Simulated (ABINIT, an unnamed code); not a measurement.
# CsH (Fm-3m): elastic constants by linear response, part 2 of 3

Aim: elastic and dielectric response of CsH (Fm-3m).

ABINIT 10.8.3; DFT LDA, scalar-relativistic, plane waves, PseudoDojo norm-conserving pseudopotentials.

So far. Step 5 (Zone-centre response): The acoustic modes at Γ come out as far as 0.1 cm⁻¹ from zero, where they should vanish, a small numerical error; the Born charges miss their sum rule by 0.021 e, which is fair. The relaxed cell has a = 6.094 Å (conventional setting).

The database entry behind the starting cell differs from later determinations by our own check (0.1 to 0.3 % short, probably kX units), so it need not match the best structure at ambient conditions.

**6. Zone-centre analysis**

anaddb reads the merged derivatives, imposes the acoustic sum rule and charge neutrality, and adds the LO-TO term along chosen directions. Relaxed-ion constants follow from the clamped ones, the internal strain and the force constants.

anaddb.abi

```
ddb_filepath "gamma_DDB"
output_file "anaddb.abo"
outdata_prefix "anaddb"
asr 1
chneut 1
enunit 2
eivec 1
nph1l 1
qph1l 0.0 0.0 0.0 1.0
dieflag 3
nph2l 3
qph2l 
    1.0 0.0 0.0 0.0
    0.0 0.0 1.0 0.0
    1.0 1.0 1.0 0.0
elaflag 3
instrflag 1
```

mrgddb.in

```
gamma_DDB
merged
2
dfpt_gammao_DS2_DDB
gso_DDB
```

The run is started by

```bash
$ mrgddb < mrgddb.in > mrgddb.log
$ OMP_NUM_THREADS=1 anaddb anaddb.abi > anaddb.log
```

anaddb.abo, the main output file:

```text
[banners, grids, parts of the stress and lines that vanish by symmetry left out]
-outvars_anaddb: echo values of input variables ----------------------

 Flags :
[...]
Dielectric Tensor and Effective Charges
[...]
Effective charge tensors after
[...]
Phonon wavevector (reduced coordinates) :  0.00000  0.00000  0.00000
 Phonon energies in Hartree :
[...]
Phonon energies in meV     :
-  0.000000E+00  0.000000E+00  0.000000E+00  5.630570E+01  5.630570E+01
-  5.630570E+01
 Phonon frequencies in cm-1    :
-  0.000000E+00  0.000000E+00  0.000000E+00  4.541361E+02  4.541361E+02
-  4.541361E+02
 Phonon frequencies in Thz     :
-  0.000000E+00  0.000000E+00  0.000000E+00  1.361466E+01  1.361466E+01
-  1.361466E+01
 Phonon energies in Kelvin  :
-  0.000000E+00  0.000000E+00  0.000000E+00  6.534005E+02  6.534005E+02
-  6.534005E+02
[...]
-  1  0.00000000E+00  0.00000000E+00 -2.02398818E-03
-     0.00000000E+00  0.00000000E+00  0.00000000E+00
-  2  0.00000000E+00  0.00000000E+00 -2.02399268E-03
-     0.00000000E+00  0.00000000E+00  0.00000000E+00
[...]
-  1  0.00000000E+00 -2.02398818E-03  0.00000000E+00
-     0.00000000E+00  0.00000000E+00  0.00000000E+00
-  2  0.00000000E+00 -2.02399268E-03  0.00000000E+00
-     0.00000000E+00  0.00000000E+00  0.00000000E+00
[...]
-  1  2.02398818E-03  0.00000000E+00  0.00000000E+00
-     0.00000000E+00  0.00000000E+00  0.00000000E+00
-  2  2.02399268E-03  0.00000000E+00  0.00000000E+00
-     0.00000000E+00  0.00000000E+00  0.00000000E+00
[...]
-  1  0.00000000E+00  0.00000000E+00 -1.76260451E-04
-     0.00000000E+00  0.00000000E+00  0.00000000E+00
-  2 -3.35533242E-06  9.12870503E-06  2.32413824E-02
-     0.00000000E+00  0.00000000E+00  0.00000000E+00
[...]
-  1  0.00000000E+00 -1.76260439E-04  0.00000000E+00
-     0.00000000E+00  0.00000000E+00  0.00000000E+00
-  2 -9.19528845E-06  2.32413808E-02 -9.13003192E-06
-     0.00000000E+00  0.00000000E+00  0.00000000E+00
[...]
-  1  1.76260451E-04  0.00000000E+00  0.00000000E+00
-     0.00000000E+00  0.00000000E+00  0.00000000E+00
-  2 -2.32413824E-02 -9.19660574E-06 -3.35172019E-06
-     0.00000000E+00  0.00000000E+00  0.00000000E+00
[...]
-     1         -0.000000    -0.000000     0.000002     0.000002
-     2         -0.000000     0.000002     0.000000     0.000002
-     3         -0.000002    -0.000000     0.000000     0.000002
-     4          0.000166    -0.000450    -1.146404     1.146404
-     5          0.000454    -1.146404     0.000450     1.146404
-     6          1.146404     0.000454     0.000165     1.146404
[...]
-   1     Real    0.0000E+00  0.0000E+00  0.0000E+00  0.0000E+00  0.0000E+00  0.0000E+00  0.0000E+00
[...]
-   2     Real    0.0000E+00  0.0000E+00  0.0000E+00  0.0000E+00  0.0000E+00  0.0000E+00  0.0000E+00
[...]
-   3     Real    0.0000E+00  0.0000E+00  0.0000E+00  0.0000E+00  0.0000E+00  0.0000E+00  0.0000E+00
[...]
-   4     Real    1.4797E-11  1.0953E-10  7.0994E-04 -4.0257E-11 -1.0249E-07  2.7885E-07  7.0994E-04
[...]
-   5     Real    1.1113E-10  7.0994E-04  1.0956E-10 -2.8088E-07  1.1034E-10 -2.7889E-07  7.0994E-04
[...]
-   6     Real    7.0994E-04  1.1116E-10  1.4765E-11  2.8092E-07  1.0238E-07  4.0513E-11  7.0994E-04
[...]
Phonon at Gamma, with non-analyticity in the
[...]
Phonon energies in Hartree :
[...]
Phonon energies in meV     :
-  0.000000E+00  0.000000E+00  0.000000E+00  5.630570E+01  5.630570E+01
-  9.013711E+01
 Phonon frequencies in cm-1    :
-  0.000000E+00  0.000000E+00  0.000000E+00  4.541361E+02  4.541361E+02
-  7.270048E+02
 Phonon frequencies in Thz     :
-  0.000000E+00  0.000000E+00  0.000000E+00  1.361466E+01  1.361466E+01
-  2.179506E+01
 Phonon energies in Kelvin  :
-  0.000000E+00  0.000000E+00  0.000000E+00  6.534005E+02  6.534005E+02
-  1.045998E+03
[...]
-  1  0.00000000E+00  0.00000000E+00 -2.02398818E-03
-     0.00000000E+00  0.00000000E+00  0.00000000E+00
-  2  0.00000000E+00  0.00000000E+00 -2.02399268E-03
-     0.00000000E+00  0.00000000E+00  0.00000000E+00
[...]
Phonon at Gamma, with non-analyticity in the
[...]
Phonon energies in Hartree :
[...]
Phonon energies in meV     :
-  0.000000E+00  0.000000E+00  0.000000E+00  5.630570E+01  5.630570E+01
-  9.013711E+01
 Phonon frequencies in cm-1    :
-  0.000000E+00  0.000000E+00  0.000000E+00  4.541361E+02  4.541361E+02
-  7.270048E+02
 Phonon frequencies in Thz     :
-  0.000000E+00  0.000000E+00  0.000000E+00  1.361466E+01  1.361466E+01
-  2.179506E+01
 Phonon energies in Kelvin  :
-  0.000000E+00  0.000000E+00  0.000000E+00  6.534005E+02  6.534005E+02
-  1.045998E+03
[...]
Phonon at Gamma, with non-analyticity in the
[...]
Phonon energies in Hartree :
[...]
Phonon energies in meV     :
-  0.000000E+00  0.000000E+00  0.000000E+00  5.630570E+01  5.630570E+01
-  9.013711E+01
 Phonon frequencies in cm-1    :
-  0.000000E+00  0.000000E+00  0.000000E+00  4.541361E+02  4.541361E+02
-  7.270048E+02
 Phonon frequencies in Thz     :
-  0.000000E+00  0.000000E+00  0.000000E+00  1.361466E+01  1.361466E+01
-  2.179506E+01
 Phonon energies in Kelvin  :
-  0.000000E+00  0.000000E+00  0.000000E+00  6.534005E+02  6.534005E+02
-  1.045998E+03
[...]
-  1  1.20334407E-05 -2.02364566E-03 -3.52366974E-05
-     0.00000000E+00  0.00000000E+00  0.00000000E+00
-  2  1.20343914E-05 -2.02364923E-03 -3.52358516E-05
-     0.00000000E+00  0.00000000E+00  0.00000000E+00
[...]
-  1  2.02393369E-03  1.18799367E-05  8.91491082E-06
-     0.00000000E+00  0.00000000E+00  0.00000000E+00
-  2  2.02393726E-03  1.18790401E-05  8.91400759E-06
-     0.00000000E+00  0.00000000E+00  0.00000000E+00
[...]
-  1  3.00426359E-05  1.06867796E-04 -1.36910431E-04
-     0.00000000E+00  0.00000000E+00  0.00000000E+00
-  2 -3.96136732E-03 -1.40913931E-02  1.80527604E-02
-     0.00000000E+00  0.00000000E+00  0.00000000E+00
[...]
-  1  1.40745425E-04 -9.63903984E-05 -4.43550266E-05
-     0.00000000E+00  0.00000000E+00  0.00000000E+00
-  2 -1.85584357E-02  1.27098626E-02  5.84857312E-03
-     0.00000000E+00  0.00000000E+00  0.00000000E+00
[...]
Direction                     Dielectric constant
[...]
Elastic Tensor (clamped ion) (unit:10^2GP):
[...]
Elastic Tensor (relaxed ion) (unit:10^2GP):
[...]
0.0000000  -0.0000000   0.0000000   0.0000000  21.0521814   0.0000000
   0.0000000   0.0000000  -0.0000000  -0.0000000  -0.0000000  21.0521826
-
```

Numbers from this step:

```yaml
mean_static_dielectric_constant: 8.948
highest_mode_moved_by_the_lo_to_term: 727 cm⁻¹
```

No LO-TO term; unit eigenvectors of the mass-weighted matrix, from anaddb's displacements. Modes at Γ, with each element's share of the kinetic energy:

```csv
mode,frequency (cm⁻¹),symmetry,Cs %,H %
1,0.0,acoustic,99,1
2,0.0,acoustic,99,1
3,0.0,acoustic,99,1
4,454.1,T1u,1,99
5,454.1,T1u,1,99
6,454.1,T1u,1,99
```

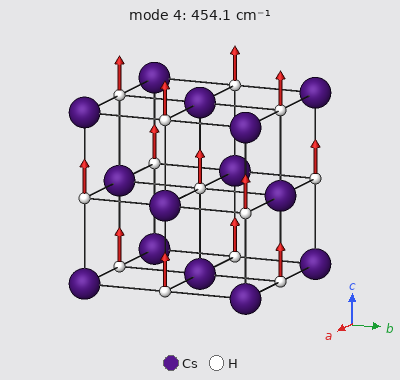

Displacement patterns of mode 4 at Γ; arrows are exaggerated. Some periodic images of atoms are drawn too.

Trace of the oscillator strength, degenerate modes summed. Lines of the infrared spectrum (strongest = 100):

```csv
position (cm⁻¹),lines merged,"IR intensity, relative"
454,3,100
```

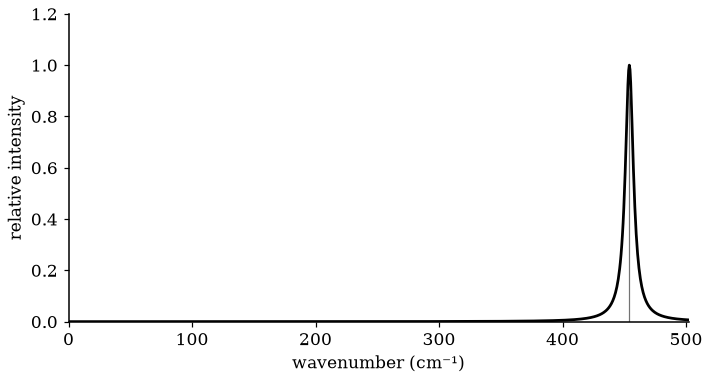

The infrared spectrum, broadened with Lorentzians of width 8 cm⁻¹; bars mark the lines.

Static dielectric tensor (ions relaxed, fixed cell):

```
8.95 0.00 0.00
0.00 8.95 0.00
0.00 0.00 8.95
```

C, clamped ions (GPa):

```
33.50  1.10  1.10  0.00  0.00  0.00
 1.10 33.50  1.10  0.00  0.00  0.00
 1.10  1.10 33.50  0.00  0.00  0.00
 0.00  0.00  0.00  4.75  0.00  0.00
 0.00  0.00  0.00  0.00  4.75  0.00
 0.00  0.00  0.00  0.00  0.00  4.75
```

C, relaxed ions (GPa):

```
33.50  1.10  1.10  0.00  0.00  0.00
 1.10 33.50  1.10  0.00  0.00  0.00
 1.10  1.10 33.50  0.00  0.00  0.00
 0.00  0.00  0.00  4.75  0.00  0.00
 0.00  0.00  0.00  0.00  4.75  0.00
 0.00  0.00  0.00  0.00  0.00  4.75
```

The rule moves no optical mode by more than 0.1 cm⁻¹.

[end of part 2 of 3]

[Host names and launcher messages were left out of these logs when they were recorded.]

[Logs are printed without paths, hosts, clocks, repeated set-up lines and the standing remarks that a program may print on its own settings, such as how far it seeks lower states.]

[Hosts, paths, dates, database ids (printed as entryN), source tags and the programs' standing remarks are cut or masked in the printed files.]
